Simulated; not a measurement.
**GaP: geometry relaxation**

The run: geometry relaxation of GaP (R3m, 2 atoms in the cell). Method and program: DFT PBE, scalar-relativistic, plane waves, PAW, no spin polarisation.

The structure derives from an entry of the Crystallography Open Database. It belongs to a series of runs on one base structure; here: film's bulk on the substrate's plane, third vector and atoms relaxed.

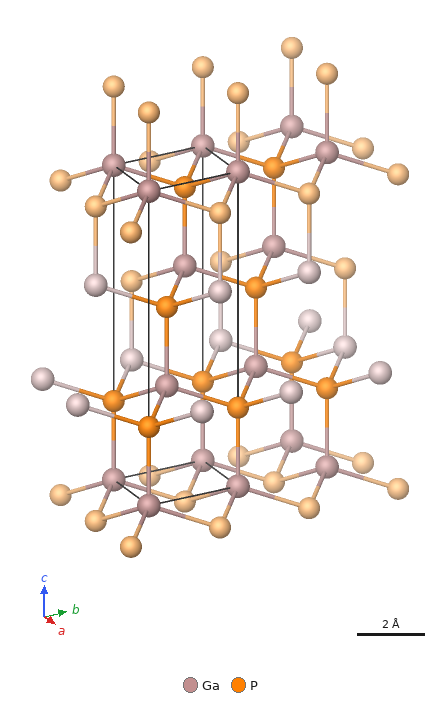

**Figure 1.** The structure as given in the input (ball-and-stick view of the cell 3 times as large as that of the calculation, set on its symmetry axes, repeated 1 × 2 × 1, seen slightly off an axis; neighbours outside the cell are drawn fainter). An atom can appear more than once, as a periodic image.

### Input file
```yaml
crystal:
  lattice:
    - [3.8488726992, 0.0, 0.0]
    - [-1.9244363496, 3.3332215334, 0.0]
    - [1.9244363496, -1.1110738445, 3.2218106132]
  atoms:
    - { symbol: Ga, position: [0.0, 0.0, 0.0] }
    - { symbol: P, position: [0.75, 0.25, 0.75] }
basis:
  ecutwfc: 420
kpoints:
  mp_grid: { grid: [9, 9, 8] }
hamiltonian:
  xc: pbe
scf:
  occupations: { method: gaussian, width: 0.02 }
output:
  forces: true
  stress: true
  eigenvalues: true
relax:
  adjacent_minimum: "off"
  f_tol: 0.01
  max_steps: 50
  cell: { fix: [a, b, gamma], stress_tol: 0.1 }
```

Launch command:
```bash
dft run input.yaml --threads 1 --pin off --max-ram 2560MiB --backend cpu --events-out ev --progress --plain --runs-dir out
```

### Log
```
Warning: crystal.symmetry: narrowed to the stabiliser of the k-point mesh — unitary ops 6 → 2; excluded 4 operations that carry a point of the 9×9×8 mesh (shift [0, 0, 0]) off the mesh (the run samples exactly the mesh kpoints.mp_grid names, as under crystal.symmetry.detect: false, and its converged state has the mesh's symmetry, not the crystal's; ε∞, the Born charges and the force constants of a linear response (`dielectric:` by the response, `phonons.method: dfpt`) are averaged over those of the crystal's operations that the state keeps within a tolerance, where `mesh_tensors`, `unaveraged_element` or `gamma_mean_max_change_ev_ang2` stands beside them; a row that `dielectric.field_direction` solves alone is averaged likewise, with nothing beside; a Γ-centred mesh of equal divisions is mapped onto itself by every operation and keeps the whole group, as does a half-shifted one under kpoints.further_shifts: images)
Engine: dft, x86_64-unknown-linux-gnu
Pseudopotentials: kind: paw
Pseudopotential: Ga, paw, valence charge 13, recommended cutoff 420 eV (normal), Ga.paw
Pseudopotential: P, paw, valence charge 5, recommended cutoff 420 eV (normal), P.paw
Functional definition: PBE
  parameter kappa = 0.804
  parameter beta = 0.06672455060314922
  exchange = pbe_x(kappa = kappa, mu = beta*pi^2/3)
  correlation = pbe_c(beta = beta)
Crystal: 2 atoms, lattice volume = 41.333 Å³
Basis set: ecut = 420 eV, 833 PW (Γ), exchange–correlation on 54×54×54 points (8 copies of the dense FFT grid, shifted against one another)
Bands: 13, of which v1, the nominal top of the filled ones, is band 9 counted from 1 (8 counted from 0)
Symmetry: 2 space group operations
k-points: 185 of 648 (time reversal used)
Non-local potential: Ga, projectors of the file, l = 0: 2, l = 1: 2, l = 2: 3, l = 3: 1
Non-local potential: P, projectors of the file, l = 0: 2, l = 1: 2, l = 2: 2
PAW form: soft (Blöchl's): semilocal exchange-correlation on the pseudo side does not see the compensation charge
PAW one-centre angular grid: Ga, 590 points (default); XC on 64 Gauss nodes
PAW one-centre angular grid: P, 110 points (default); XC on 64 Gauss nodes
Initial density: superposition of atomic densities (neutral atoms: chi_scale 0, normalization atom), corrected by the library's trained network
Initial wavefunctions: pseudopotential atomic-orbital guess
Functional: x = pbe(κ = 0.804, μ = 0.2195149727645171), c = pbe(β = 0.06672455060314922)
SCF iter   1: F=—  HF=-4539.549897 eV  |F-HF|=—  |Δ(HF+E_count)|=         —  Δρ=1.57e-3  dr2=1.43e-3  ethr=1.77e-3  ⟨swp⟩=6.5  Hψ=16511  notcnv=0
preconditioner: auto → none  [insulator: Δε(μ)=1.530 eV  Ē_g=15.423 eV  σ=0.020 eV  W_gap=1.00  n_scr=14 (ndim 8)  ℏωp=24.5 eV  f_vac=0.015  D(μ)=0.00/eV (n_scr^D=0)  ε∞_Penn≈3.5]
SCF iter   2: F=—  HF=-4539.549046 eV  |F-HF|=—  |Δ(HF+E_count)|=   8.50e-4  Δρ=1.21e-3  dr2=4.32e-4  ethr=7.93e-6  ⟨swp⟩=2.5  Hψ=6444  notcnv=0
SCF iter   3: F=—  HF=-4539.548875 eV  |F-HF|=—  |Δ(HF+E_count)|=   1.71e-4  Δρ=3.74e-4  dr2=5.13e-5  ethr=2.40e-6  ⟨swp⟩=2.0  Hψ=4712  notcnv=0
SCF iter   4: F=—  HF=-4539.548922 eV  |F-HF|=—  |Δ(HF+E_count)|=   4.62e-5  Δρ=1.07e-4  dr2=3.54e-6  ethr=2.85e-7  ⟨swp⟩=3.0  Hψ=4105  notcnv=0
SCF iter   5: F=—  HF=-4539.548924 eV  |F-HF|=—  |Δ(HF+E_count)|=   2.86e-6  Δρ=2.99e-5  dr2=3.63e-7  ethr=1.97e-8  ⟨swp⟩=2.0  Hψ=4068  notcnv=0
SCF iter   6: F=-4539.548925 eV  HF=-4539.548925 eV  |F-HF|=2.15e-8  |Δ(HF+E_count)|=   4.06e-7  Δρ=9.95e-6  dr2=2.48e-8  ethr=5.56e-10  ⟨swp⟩=7.0  Hψ=12790  notcnv=0
SCF 1 converged in 6 iterations: F = -4539.548925 eV  dr2 = 2.48e-8
  greatest PAW one-centre occupation: 0.994 electrons in one spin orbital (limit 2), on the Ga atom at site 0 (counted from 0), in its partial waves of l = 2
relax step   1: F+E_penalty+E_count = -4539.54892482 eV  Δ(F+E_penalty+E_count) = +0.000e0 eV  max|allowed force component| = 1.825e-1 eV/Å  Δτ_max = 0.0000 Å  P = +0.833 GPa  Ω = 41.333 Å³  fix = [a, b, gamma]  reactions: a +2.206, b +2.206 GPa; gamma -1.275 GPa/rad  (6 SCF iters, dr2 threshold 1.00e-7 eV, accepted)
Crystal: 2 atoms, lattice volume = 41.080 Å³
Basis set: ecut = 420 eV, 821 PW (Γ), exchange–correlation on 54×54×54 points (8 copies of the dense FFT grid, shifted against one another)
Initial density: handed on by an earlier stage of this run
Initial wavefunctions: those handed on with the density
iter 1 solved again at ethr=6.22e-7 eV; its pass at ethr=3.10e-3 eV (dr2=1.12e-4 eV) is discarded
SCF iter   1: F=—  HF=-4539.551902 eV  |F-HF|=—  |Δ(HF+E_count)|=         —  Δρ=5.78e-4  dr2=1.58e-4  ethr=6.22e-7  ⟨swp⟩=3.0  Hψ=18218  notcnv=0
preconditioner: auto → none  [insulator: Δε(μ)=1.567 eV  Ē_g=15.442 eV  σ=0.020 eV  W_gap=1.00  n_scr=14 (ndim 8)  ℏωp=24.6 eV  f_vac=0.008  D(μ)=0.00/eV (n_scr^D=0)  ε∞_Penn≈3.5]
SCF iter   2: F=—  HF=-4539.551860 eV  |F-HF|=—  |Δ(HF+E_count)|=   4.19e-5  Δρ=2.12e-4  dr2=1.36e-5  ethr=6.22e-7  ⟨swp⟩=2.7  Hψ=3880  notcnv=0
SCF iter   3: F=—  HF=-4539.551862 eV  |F-HF|=—  |Δ(HF+E_count)|=   1.53e-6  Δρ=6.92e-5  dr2=1.47e-6  ethr=7.55e-8  ⟨swp⟩=2.8  Hψ=4202  notcnv=0
SCF iter   4: F=—  HF=-4539.551862 eV  |F-HF|=—  |Δ(HF+E_count)|=   4.16e-7  Δρ=2.45e-5  dr2=2.04e-7  ethr=1.11e-9  ⟨swp⟩=7.1  Hψ=13875  notcnv=0
SCF iter   5: F=-4539.551862 eV  HF=-4539.551862 eV  |F-HF|=4.66e-9  |Δ(HF+E_count)|=   6.31e-8  Δρ=5.39e-6  dr2=6.64e-9  ethr=1.11e-9  ⟨swp⟩=6.0  Hψ=11431  notcnv=0
SCF 2 converged in 5 iterations: F = -4539.551862 eV  dr2 = 6.64e-9
relax step   2: F+E_penalty+E_count = -4539.55186222 eV  Δ(F+E_penalty+E_count) = -2.937e-3 eV  max|allowed force component| = 9.292e-2 eV/Å  Δτ_max = 0.0030 Å  P = +1.283 GPa  Ω = 41.080 Å³  energy of the carried Pulay correction = +6.251e-5 eV  fix = [a, b, gamma]  reactions: a +2.261, b +2.261 GPa; gamma -1.310 GPa/rad  (5 SCF iters, dr2 threshold 2.00e-7 eV, accepted)
Crystal: 2 atoms, lattice volume = 40.975 Å³
Basis set: ecut = 420 eV, 813 PW (Γ), exchange–correlation on 54×54×54 points (8 copies of the dense FFT grid, shifted against one another)
iter 1 solved again at ethr=2.06e-7 eV; its pass at ethr=3.10e-3 eV (dr2=3.71e-5 eV) is discarded
SCF iter   1: F=—  HF=-4539.552466 eV  |F-HF|=—  |Δ(HF+E_count)|=         —  Δρ=3.79e-4  dr2=4.79e-5  ethr=2.06e-7  ⟨swp⟩=3.0  Hψ=17789  notcnv=0
preconditioner: auto → none  [insulator: Δε(μ)=1.565 eV  Ē_g=15.453 eV  σ=0.020 eV  W_gap=1.00  n_scr=14 (ndim 8)  ℏωp=24.6 eV  f_vac=0.008  D(μ)=0.00/eV (n_scr^D=0)  ε∞_Penn≈3.5]
SCF iter   2: F=—  HF=-4539.552455 eV  |F-HF|=—  |Δ(HF+E_count)|=   1.03e-5  Δρ=1.48e-4  dr2=4.86e-6  ethr=2.06e-7  ⟨swp⟩=3.0  Hψ=4169  notcnv=0
SCF iter   3: F=—  HF=-4539.552456 eV  |F-HF|=—  |Δ(HF+E_count)|=   9.33e-7  Δρ=4.22e-5  dr2=4.79e-7  ethr=2.70e-8  ⟨swp⟩=2.3  Hψ=4122  notcnv=0
SCF iter   4: F=-4539.552456 eV  HF=-4539.552456 eV  |F-HF|=1.12e-7  |Δ(HF+E_count)|=   1.71e-7  Δρ=1.44e-5  dr2=7.44e-8  ethr=1.11e-9  ⟨swp⟩=7.0  Hψ=13136  notcnv=0
SCF 3 converged in 4 iterations: F = -4539.552456 eV  dr2 = 7.44e-8
relax step   3: F+E_penalty+E_count = -4539.55245628 eV  Δ(F+E_penalty+E_count) = -5.941e-4 eV  max|allowed force component| = 1.980e-2 eV/Å  Δτ_max = 0.0030 Å  P = +1.475 GPa  Ω = 40.975 Å³  energy of the carried Pulay correction = +8.872e-5 eV  fix = [a, b, gamma]  reactions: a +2.225, b +2.225 GPa; gamma -1.290 GPa/rad  (4 SCF iters, dr2 threshold 2.00e-7 eV, accepted)
Crystal: 2 atoms, lattice volume = 40.983 Å³
iter 1 solved again at ethr=1.39e-8 eV; its pass at ethr=3.10e-3 eV (dr2=2.50e-6 eV) is discarded
SCF iter   1: F=—  HF=-4539.552476 eV  |F-HF|=—  |Δ(HF+E_count)|=         —  Δρ=1.20e-4  dr2=2.57e-6  ethr=1.39e-8  ⟨swp⟩=3.9  Hψ=17348  notcnv=0
preconditioner: auto → none  [insulator: Δε(μ)=1.560 eV  Ē_g=15.452 eV  σ=0.020 eV  W_gap=1.00  n_scr=14 (ndim 8)  ℏωp=24.6 eV  f_vac=0.009  D(μ)=0.00/eV (n_scr^D=0)  ε∞_Penn≈3.5]
SCF iter   2: F=—  HF=-4539.552476 eV  |F-HF|=—  |Δ(HF+E_count)|=   2.45e-8  Δρ=5.38e-5  dr2=4.68e-7  ethr=1.39e-8  ⟨swp⟩=2.0  Hψ=4070  notcnv=0
SCF iter   3: F=—  HF=-4539.552476 eV  |F-HF|=—  |Δ(HF+E_count)|=   9.95e-8  Δρ=1.45e-5  dr2=6.99e-8  ethr=2.60e-9  ⟨swp⟩=2.9  Hψ=4036  notcnv=0
SCF iter   4: F=-4539.552476 eV  HF=-4539.552476 eV  |F-HF|=3.25e-10  |Δ(HF+E_count)|=   3.03e-8  Δρ=3.09e-6  dr2=1.99e-9  ethr=1.36e-10  ⟨swp⟩=6.0  Hψ=12395  notcnv=0
SCF 4 converged in 4 iterations: F = -4539.552476 eV  dr2 = 1.99e-9
relax step   4: F+E_penalty+E_count = -4539.55247582 eV  Δ(F+E_penalty+E_count) = -1.954e-5 eV  max|allowed force component| = 6.555e-5 eV/Å  Δτ_max = 0.0011 Å  P = +1.454 GPa  Ω = 40.983 Å³  energy of the carried Pulay correction = +8.662e-5 eV  fix = [a, b, gamma]  reactions: a +2.181, b +2.181 GPa; gamma -1.265 GPa/rad  (4 SCF iters, dr2 threshold 2.45e-8 eV, accepted)
Initial wavefunctions: pseudopotential atomic-orbital guess (no wavefunctions were taken with the density)
iter 1 solved again at ethr=1.19e-6 eV; its pass at ethr=3.10e-3 eV (dr2=2.14e-4 eV) is discarded
SCF iter   1: F=—  HF=-4539.552390 eV  |F-HF|=—  |Δ(HF+E_count)|=         —  Δρ=1.29e-5  dr2=2.01e-8  ethr=1.19e-6  ⟨swp⟩=3.0  Hψ=22058  notcnv=0
eigensolver tolerance schedule: the retry pair's looser diagonalisation over-reported the residual by 10638.24 of it (diagonalisation noise at an unbounded share of the residual, at the tolerance the schedule requests for it); recorded, not acted on — ethr = c·dr2/N_el stays at c = 1.0e-1
SCF iter   2: F=—  HF=-4539.552392 eV  |F-HF|=—  |Δ(HF+E_count)|=   1.21e-6  Δρ=7.76e-6  dr2=8.25e-9  ethr=1.12e-10  ⟨swp⟩=3.9  Hψ=5902  notcnv=0
SCF iter   3: F=—  HF=-4539.552392 eV  |F-HF|=—  |Δ(HF+E_count)|=   8.54e-9  Δρ=1.27e-6  dr2=5.36e-10  ethr=4.59e-11  ⟨swp⟩=2.1  Hψ=4078  notcnv=0
SCF iter   4: F=-4539.552392 eV  HF=-4539.552392 eV  |F-HF|=4.55e-11  |Δ(HF+E_count)|=  4.49e-10  Δρ=5.02e-7  dr2=5.13e-11  ethr=1.00e-12  ⟨swp⟩=4.6  Hψ=12704  notcnv=0
SCF 5 converged in 4 iterations: F = -4539.552392 eV  dr2 = 5.13e-11
relax step   5: F+E_penalty+E_count = -4539.55239154 eV  Δ(F+E_penalty+E_count) = +8.428e-5 eV  max|allowed force component| = 5.050e-5 eV/Å  Δτ_max = 0.0000 Å  P = +1.453 GPa  Ω = 40.983 Å³  fix = [a, b, gamma]  reactions: a +2.181, b +2.181 GPa; gamma -1.265 GPa/rad  stress off target by 2.86e-3 GPa on what of the cell is left free  SCF on the basis re-selected at this cell (its energy is not comparable with the rows above)  (4 SCF iters)
```

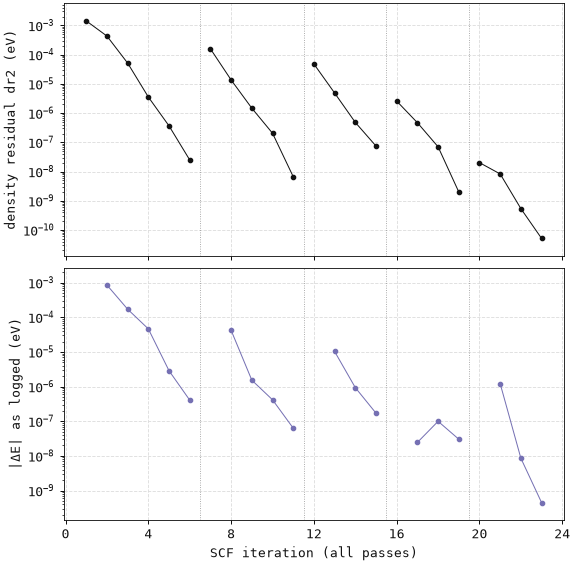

**Figure 2.** Convergence of the self-consistent field: density residual dr2 and size of the energy change against the SCF iteration. The dotted lines part the SCF passes of the relaxation: geometry steps, rejected trials and re-solves on a re-selected basis. The 5 passes take 4 to 6 iterations each, 23 in all.

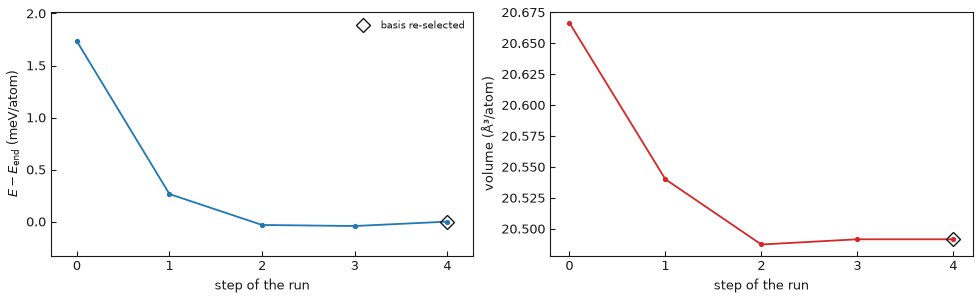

**Figure 3.** Progress of the relaxation, step by step (the first geometry is step 0 here and step 1 in the log).

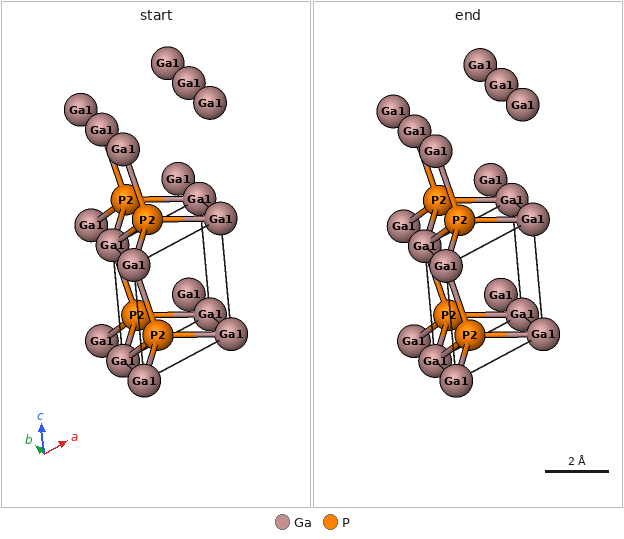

**Figure 4.** Before (left) and after (right) the relaxation, at one scale (ball-and-stick view of the reduced cell, repeated 1 × 2 × 2, seen slightly off an axis). The largest moves relative to the cell, 0.007 Å, are those of Ga1 and P2. By element the largest moves are Ga 0.007 Å, P 0.007 Å. Cell: a = b stay at 3.849 Å, c 3.914 → 3.892 Å (−0.6 %), α 60.5° → 60.4°, β 60.5° → 60.4°. Volume −0.8 %. Distances before and after: Ga1–P2 2.416 → 2.382 Å. The space group stays R3m (No. 160). Over 3 geometry steps the energy falls by 1.8 meV per atom. The largest force component goes from 0.18 to under 0.0001 eV/Å. Pressure: 0.83 GPa at the start and 1.45 GPa at the end. A last SCF at the same geometry on a re-selected plane-wave basis shifts the energy by +0.0 meV per atom. (Atoms are counted from 1 in the order of the input.)

```
basis re-selected at this cell: Δ(F+E_penalty+E_count) = +8.428e-5 eV, ΔP = -0.000 GPa vs the last step (what re-selecting the basis moved, of the pressure what is left beyond the Pulay correction that the steps carried, after the strain that the cell walked since its last selection, with what the two solves' SCF thresholds leave and, on support functions, any second-order correction that the steps lacked; it is no measure of the basis error at this ecutwfc). This SCF's stress stands 2.86e-3 GPa from its target on what of the cell is left free (relax.cell.stress_tol is 1.00e-1 GPa) and its largest allowed force component is 5.05e-5 eV/Å (relax.f_tol is 1.00e-2 eV/Å): within both
SCF converged after 4 iterations
Free energy (F): -4539.552392 eV
Harris-Foulkes:  -4539.552392 eV  (|F-HF|=4.55e-11)
Internal energy: -4539.552392 eV  (E = F + TS)
E sigma→0 (E₀):  -4539.552392 eV
Fermi energy:    7.752436 eV
--- Per-component energies (eV) ---
  E_band       = -60.483062
  E_kinetic    = 185.921626
  E_local      = -2208.704476  (includes V_loc(G=0)·N_el)
  E_nonlocal   = 458.826537
  E_hartree    = 1020.684164
  E_xc         = -130.587893
  E_vxc        = -118.775774  (∫ρ·V_xc dr)
  E_paw        = -2558.434005  (= ΣΔE_a)
  E_vpaw       = -419.119546  (= ΣTr[D̂ρ^β])
  E_aug_tail   = -0.000099  (compensation charges beyond the density's cutoff)
  E_ewald      = -1307.258245
  E_smearing   = -0.000000  (= −TS)
  E_closure    = 0.000000  (closes the sum)
  Σ components = -4539.552392   (vs F -4539.552392, Δ=0.00e0)
--- Forces (eV/Å), atoms counted from 1 ---
  atom   1  Ga    -0.00000454     0.00000262    -0.00005127
  atom   2  P      0.00000456    -0.00000263     0.00004973
  max |Σ_I F_I| component: 1.55e-6 eV/Å
--- Stress (GPa, compression-positive) ---
        2.178676       0.004357       0.000265
        0.004357       2.183707      -0.000153
        0.000265      -0.000153      -0.002856
  P = ⅓ Tr σ = 1.4532 GPa (14.532 kbar)
--- Band table (eV; the first three rows and the last of 185) ---
  k-point 0: bands = ["-7.5805", "-7.5803", "-7.5795", "-7.4843", "-7.4842", "-5.4696", "6.8453", "6.9724", "6.9725", "8.6425", "10.7106", "10.8826", "10.8840"]
  k-point 1: bands = ["-7.5918", "-7.5762", "-7.5761", "-7.4843", "-7.4842", "-5.2760", "5.2017", "6.7574", "6.7578", "9.4109", "11.2130", "11.2144", "11.2381"]
  k-point 2: bands = ["-7.6191", "-7.5670", "-7.5669", "-7.4831", "-7.4830", "-4.7286", "2.9936", "6.3471", "6.3477", "9.1831", "11.7091", "11.7098", "13.1320"]
  k-point 184: bands = ["-7.6894", "-7.5235", "-7.5208", "-7.5122", "-7.4657", "-2.5492", "0.2893", "3.7009", "4.4630", "8.8803", "9.5816", "16.3265", "16.4903"]
--- Relaxed structure (4 steps of the walk, 4 accepted, 1 SCFs on fresh bases) ---
  F+E_penalty+E_count = -4539.55239154 eV   max|allowed force component| = 5.050e-5 eV/Å   (the final SCF, on the basis selected at the relaxed cell)
  cell:  # Å, volume = 40.9830 Å³
    - [3.848872684694759, 8.361409221197482e-9, 0.0003338888119585653]
    - [-1.9244363351061853, 3.3332215250583825, -0.00033388879471562947]
    - [1.9247158312554127, -1.1112352033053736, 3.1947483292960506]
  atoms:
    - { symbol: Ga, position: [-0.0007317140600605957, 0.0007317140600605963, 0.002190848084872703] }
    - { symbol: P, position: [0.7507317140600607, 0.24926828593993947, 0.7478091519151275] }
```

### Trajectory as extended XYZ (Å, eV, eV/Å), 5 frames, from step=1 to step=5
```
2
Lattice="3.8489 0.0000 0.0000 -1.9244 3.3332 0.0000 1.9244 -1.1111 3.2218" Properties=species:S:1:pos:R:3:forces:R:3 step=1 energy=-4539.54893 pressure_GPa=0.83
Ga    0.0000    0.0000    0.0000    0.0006  -0.0004   0.1825
P     3.8489    0.0000    2.4164   -0.0006   0.0004  -0.1825
2
Lattice="3.8489 0.0000 0.0003 -1.9244 3.3332 -0.0003 1.9247 -1.1112 3.2023" Properties=species:S:1:pos:R:3:forces:R:3 step=2 energy=-4539.55186 pressure_GPa=1.28
Ga    0.0000    0.0000    0.0029    0.0005  -0.0003   0.0929
P     3.8491   -0.0001    2.3990   -0.0005   0.0003  -0.0929
2
Lattice="3.8489 0.0000 0.0004 -1.9244 3.3332 -0.0004 1.9247 -1.1112 3.1941" Properties=species:S:1:pos:R:3:forces:R:3 step=3 energy=-4539.55246 pressure_GPa=1.47
Ga    0.0000    0.0000    0.0059    0.0002  -0.0001   0.0198
P     3.8491   -0.0001    2.3899   -0.0002   0.0001  -0.0198
2
Lattice="3.8489 0.0000 0.0003 -1.9244 3.3332 -0.0003 1.9247 -1.1112 3.1947" Properties=species:S:1:pos:R:3:forces:R:3 step=4 energy=-4539.55248 pressure_GPa=1.45
Ga    0.0000    0.0000    0.0070    0.0000   0.0000  -0.0001
P     3.8491   -0.0001    2.3892    0.0000   0.0000   0.0000
2
Lattice="3.8489 0.0000 0.0003 -1.9244 3.3332 -0.0003 1.9247 -1.1112 3.1947" Properties=species:S:1:pos:R:3:forces:R:3 step=5 energy=-4539.55239 pressure_GPa=1.45
Ga    0.0000    0.0000    0.0070    0.0000   0.0000  -0.0001
P     3.8491   -0.0001    2.3892    0.0000   0.0000   0.0001
```

### Key numbers

```csv
quantity,value
outcome,converged
space group (tolerance 0.01 Å),R3m (160)
electrons treated,18
free energy,−4539.5524 eV
Fermi energy,7.752 eV
gap on the k-point mesh,1.56 eV
pressure,1.45 GPa
final volume,40.98 Å³
largest force (length of the vector) at the end,under 0.001 eV/Å
final cell,"a = 3.849 Å, b = 3.849 Å, c = 3.892 Å, α = 119.65°, β = 60.35°, γ = 120.00°"
hardware,"1 thread of Intel Xeon @ 2.50GHz (Skylake/Cascade Lake), 32 GiB of memory available, shared host"
wall time,73 s
peak memory,0.49 GiB
```

### Notes

The program warns: the k-point mesh lowers the symmetry that the run can use.
